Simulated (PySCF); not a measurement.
**SeO2 (selenium dioxide) at BP86/cc-pVDZ**

Aim: a structure relaxation of SeO2 (selenium dioxide). 

The calculation is run with PySCF 2.14.0.

1 further run of the same task is left out (set aside as unsound or not needed).

**The experiment to reproduce.**

From NIST CCCBDB, for the gas: dipole moment 2.62 D.

The runs below are set against these values where they give the same quantity.

### 1 The system as given

The species is SeO2 (3 atoms), meant as a singlet with charge 0. As SMILES, `O=[Se]=O`. Geometry: a GFN2-xTB relaxation, a rough one for these elements and not checked as a minimum. The run starts from this shape.

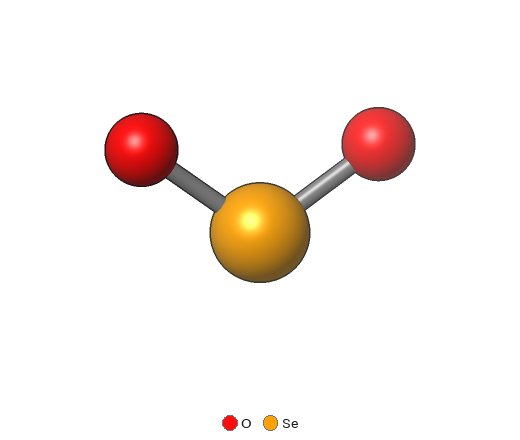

Viewed from a chosen angle; oxygen red, selenium orange.

### 2 A geometry optimisation at BP86/cc-pVDZ

Contents of geometry.xyz:

```xyz
3
O2Se
O      0.451050    -1.230020     0.101400
Se    -0.535420    -0.070350    -0.271180
O      0.084370     1.300380     0.169780
```

Contents of calc.py:

```python
from pyscf import gto, dft
from pyscf.geomopt.geometric_solver import kernel as optimise

mol = gto.M(
    atom='geometry.xyz',
    verbose=3,
    basis='cc-pvdz',
    spin=0,
    max_memory=1860,
)

mf = dft.RKS(mol, xc='bp86')
mf.grids.level = 4
mf.conv_tol = 1e-10
converged, mol_eq = optimise(mf, maxsteps=60, convergence_set='GAU_TIGHT')
print('converged:', converged)
print(mol_eq.tostring())

mf.reset(mol_eq)
mol = mol_eq
mf.kernel()
if not mf.converged:
    mf = mf.newton().run(mf.mo_coeff, mf.mo_occ)
etot = mf.e_tot
print('Final energy', etot)
```

Started as:

```console
OMP_NUM_THREADS=1 python calc.py
```

The log of the run:

```text
convergence_set           GAU_TIGHT
maxiter                   60
----------------------------------------------------------
Custom engine selected.
Bonds will be generated from interatomic distances less than 1.20 times sum of covalent radii
9 internal coordinates being used (instead of 9 Cartesians)
Internal coordinate system (atoms numbered from 1):
Distance 1-2
Distance 2-3
Angle 1-2-3
Translation-X 1-3
Translation-Y 1-3
Translation-Z 1-3
Rotation-A 1-3
Rotation-B 1-3
Rotation-C 1-3
> ===== Optimization Info: ====
> Job type: Energy minimization
> Maximum number of optimization cycles: 60
> Initial / maximum trust radius (Angstrom): 0.100 / 0.300
> Convergence Criteria:
> Will converge when all 5 criteria are reached:
>  |Delta-E| < 1.00e-06
>  RMS-Grad  < 1.00e-05
>  Max-Grad  < 1.50e-05
>  RMS-Disp  < 4.00e-05
>  Max-Disp  < 6.00e-05
> === End Optimization Info ===

Geometry optimization cycle 1
Cartesian coordinates (Angstrom)
 Atom        New coordinates             dX        dY        dZ
   O   0.451050  -1.230020   0.101400    0.000000  0.000000  0.000000
  Se  -0.535420  -0.070350  -0.271180    0.000000  0.000000  0.000000
   O   0.084370   1.300380   0.169780    0.000000  0.000000  0.000000

WARN: Mole.unit (angstrom) is changed to Bohr

converged SCF energy = -2552.17488562253
--------------- RKS_Scanner gradients ---------------
         x                y                z
0 O    -0.0496065251     0.0759161208    -0.0169863341
1 Se     0.0756315431     0.0096946711     0.0382796186
2 O    -0.0260470396    -0.0856219014    -0.0212942543
----------------------------------------------
cycle 1: E = -2552.17488562  dE = -2552.17  norm(grad) = 0.15574
Step    0 : Gradient = 8.992e-02/9.226e-02 (rms/max) Energy = -2552.1748856225
Hessian Eigenvalues: 5.00000e-02 5.00000e-02 5.00000e-02 ... 2.50000e-01 5.80224e-01 5.80743e-01

[... 6 lines left out ...]
converged SCF energy = -2552.19011794055
[... 16 lines left out ...]
converged SCF energy = -2552.19034233167
[... 16 lines left out ...]
converged SCF energy = -2552.190347715
[... 16 lines left out ...]
converged SCF energy = -2552.19034788198
[... 16 lines left out ...]
converged SCF energy = -2552.19034784102
[... 17 lines left out ...]
converged SCF energy = -2552.19034784629
[... 16 lines left out ...]
converged SCF energy = -2552.19034787527
[... 16 lines left out ...]
converged SCF energy = -2552.19034790464
[... 16 lines left out ...]
converged SCF energy = -2552.19034791716
[... 10 lines left out ...]
Geometry optimization cycle 11
Cartesian coordinates (Angstrom)
 Atom        New coordinates             dX        dY        dZ
   O   0.461607  -1.345259   0.085361   -0.000129  0.000101 -0.000182
  Se  -0.524468  -0.064163  -0.266806   -0.000072  0.000122 -0.000077
   O   0.062302   1.418099   0.176247    0.000187 -0.000099  0.000182
converged SCF energy = -2552.19034792897
--------------- RKS_Scanner gradients ---------------
         x                y                z
0 O    -0.0000011827    -0.0000060004     0.0000346243
1 Se     0.0000079721    -0.0000195854     0.0000016023
2 O     0.0000012881    -0.0000066412    -0.0000198731
----------------------------------------------
cycle 11: E = -2552.19034793  dE = -1.1808e-08  norm(grad) = 4.61157e-05
Step   10 : Displace = 1.080e-04/1.220e-04 (rms/max) Trust = 1.065e-04 (=) Grad = 5.172e-06/6.146e-06 (rms/max) E (change) = -2552.1903479290 (-1.181e-08) Quality = 1.353
Hessian Eigenvalues: 1.22123e-02 4.07438e-02 5.00000e-02 ... 3.10228e-01 4.82963e-01 5.80611e-01

Geometry optimization cycle 12
Cartesian coordinates (Angstrom)
 Atom        New coordinates             dX        dY        dZ
   O   0.461419  -1.345250   0.085076   -0.000188  0.000009 -0.000285
  Se  -0.524496  -0.063982  -0.266876   -0.000028  0.000182 -0.000069
   O   0.062495   1.418092   0.176488    0.000193 -0.000007  0.000241
converged SCF energy = -2552.19034793322
--------------- RKS_Scanner gradients ---------------
         x                y                z
0 O    -0.0000024308     0.0000013624     0.0000347630
1 Se     0.0000082281    -0.0000197770     0.0000017326
2 O     0.0000023964    -0.0000139335    -0.0000202344
----------------------------------------------
cycle 12: E = -2552.19034793  dE = -4.24916e-09  norm(grad) = 4.78266e-05
Step   11 : Displace = 2.545e-05/2.835e-05 (rms/max) Trust = 1.506e-04 (+) Grad = 8.822e-06/1.064e-05 (rms/max) E (change) = -2552.1903479332 (-4.249e-09) Quality = 1.830
Hessian Eigenvalues: 1.22123e-02 4.07438e-02 5.00000e-02 ... 3.10228e-01 4.82963e-01 5.80611e-01
Converged! =D

converged: True
O           0.46141910       -1.34525036        0.08507582
Se         -0.52449557       -0.06398156       -0.26687590
O           0.06249507        1.41809209        0.17648804
converged SCF energy = -2552.19034793322
Final energy -2552.1903479332204
```

Wall time 47 s (1 thread of Intel Xeon 6975P-C (Granite Rapids), shared host); peak memory 0.57 GiB.

Steps, from the record of the run:

```
step  energy from the first frame kept (eV)  largest force (eV/Å)
   0                                 0.0000                4.7444
   1                                -0.4145                0.6248
   2                                -0.4206                0.0727
   3                                -0.4207                0.0086
   4                                -0.4207                0.0025
   5                                -0.4207                0.0064
   6                                -0.4207                0.0083
   7                                -0.4207                0.0068
   8                                -0.4208                0.0050
   9                                -0.4208                0.0028
  10                                -0.4208                0.0018
  11                                -0.4208                0.0018
```

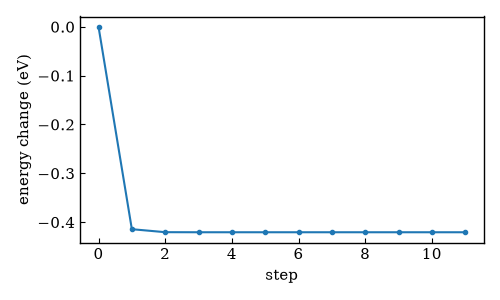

Energy along the run.

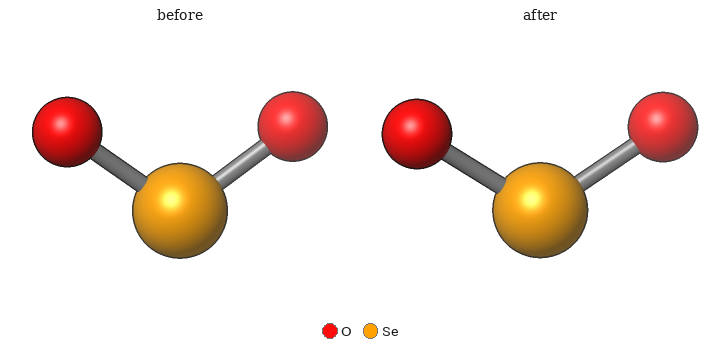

Before and after, at one scale.

After the run. Bond lengths: O1–Se2 1.655 Å, Se2–O3 1.655 Å. Angles: O1–Se2–O3 115.2°.

### 3 Outcome

At BP86/cc-pVDZ:

| quantity | value |
| --- | --- |
| total energy at the end | -2552.19035 Eh |
| dipole moment | 2.52 D |
| HOMO energy | -7.24 eV |
| LUMO energy | -4.81 eV |
| HOMO–LUMO gap | 2.42 eV |

What this shows: At the final geometry: Bond lengths: O1–Se2 1.655 Å, Se2–O3 1.655 Å. Angles: O1–Se2–O3 115.2°. The optimisation took 11 steps and changed the energy by -0.421 eV. Mulliken charges run from -0.39 on O3 to +0.79 on Se2; they depend strongly on the basis. Experiment gives 2.62 D for the dipole moment (NIST CCCBDB), so the computed value is 0.10 D (4 %) too low.
